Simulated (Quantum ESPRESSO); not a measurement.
# Bands of NH₄Br along high-symmetry lines

NH₄Br (space group P4̄3m, No. 215), a = 4.000 Å. These bands were taken from a PBEsol calculation by Quantum ESPRESSO (a plane-wave cutoff of 980 eV). Dots are the computed points. Zero is the top of the valence band.

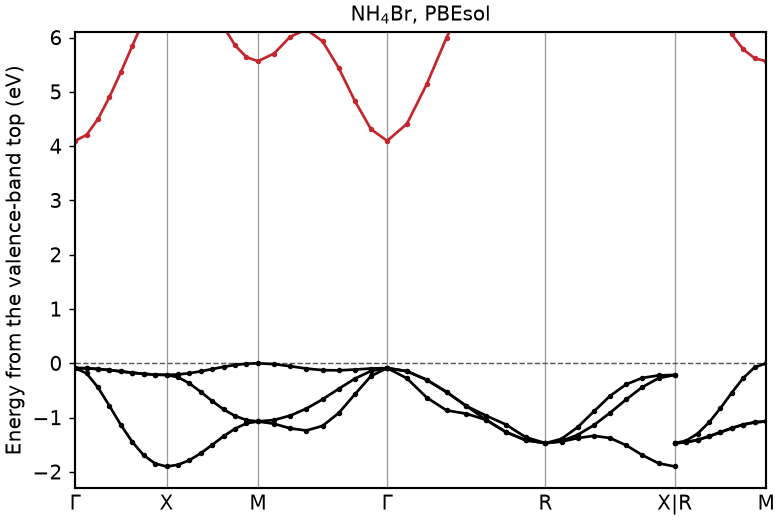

Along this path the valence-band top lies at M and the conduction-band bottom at Γ. The gap between them is 4.10 eV and indirect; the smallest vertical gap is 4.18 eV, at Γ. The top valence bands (3 of them) reach down to −1.9 eV. Gaps from PBEsol tend to fall short of measured ones, often by a third or more. Spin–orbit coupling isn't included.

| point | highest filled (eV) | lowest empty (eV) | difference (eV) |
| --- | --- | --- | --- |
| Γ | −0.09 | 4.10 | 4.18 |
| X | −0.21 | 6.91 | 7.13 |
| M | 0.00 | 5.56 | 5.56 |
| R | −1.47 | 7.75 | 9.22 |

Some of these levels lie outside the frame of the plot.

Wall times in the study that this comes from, which may hold more runs than are used here (Quantum ESPRESSO's pw.x, PBEsol, H4BrN, 6 atoms, cutoff 72 Ry), all on 4 MPI ranks of Arm Neoverse V2, shared host:

| run | k-mesh | wall time |
| --- | --- | --- |
| SCF | 6×6×6 | 5 s |
| bands at fixed density | – | 3.9 s |

Each time is that of one step. Some steps read the files of earlier runs, which need not all be listed here.

[This study's Quantum ESPRESSO runs used version 7.5.]
